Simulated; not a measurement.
# Neighbours in K₂PtBr₆, shell by shell

K₂PtBr₆ (space group Fm3̄m, No. 225), with a = 10.249 Å. The picture shows the structure after relaxing cell and atoms with PBEsol.

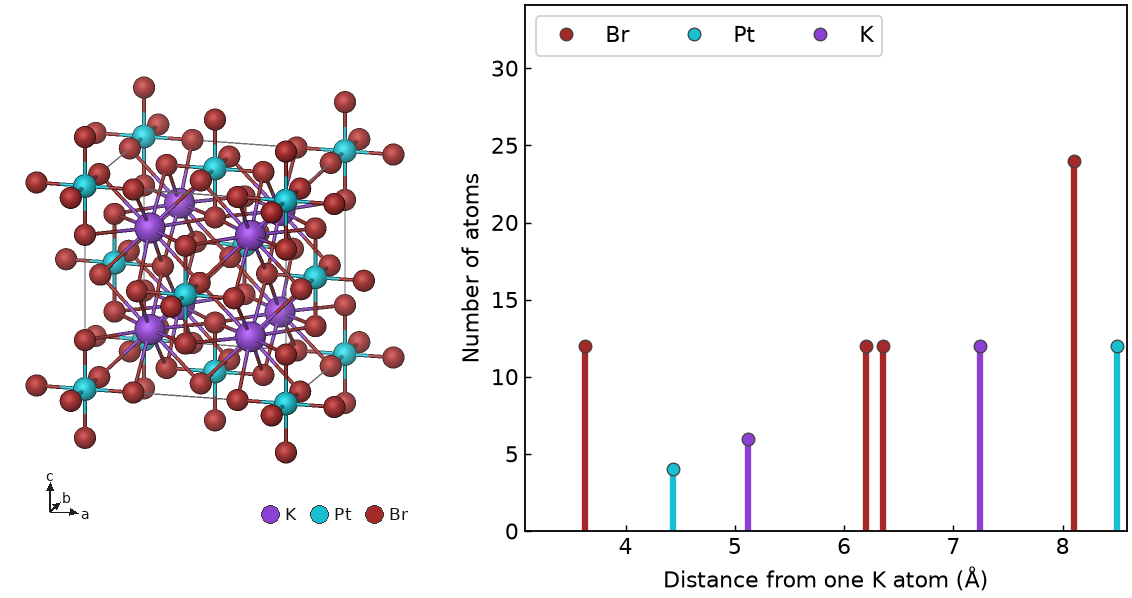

Counting outward from one K, the atoms come in shells: 12 Br at 3.62 Å, 4 Pt at 4.44 Å, 6 K at 5.12 Å and 12 Br at 6.20 Å. A pair distribution function has its peaks at these distances, each broadened by the atoms' motion. The nearest other K atoms lie 5.12 Å away, 1.41 times as far as the first shell.

```
distance (Å)  element  atoms
       3.625       Br     12
       4.438       Pt      4
       5.125        K      6
       6.199       Br     12
       6.354       Br     12
       7.247        K     12
       8.103       Br     24
       8.498       Pt     12
```

Measured cost: 4.2 s on 8 threads of Intel Xeon 6975P-C (Granite Rapids), shared host (cell relaxation, PBEsol, K2PtBr6, 9 atoms, k-mesh 5×5×5, cutoff 420 eV).
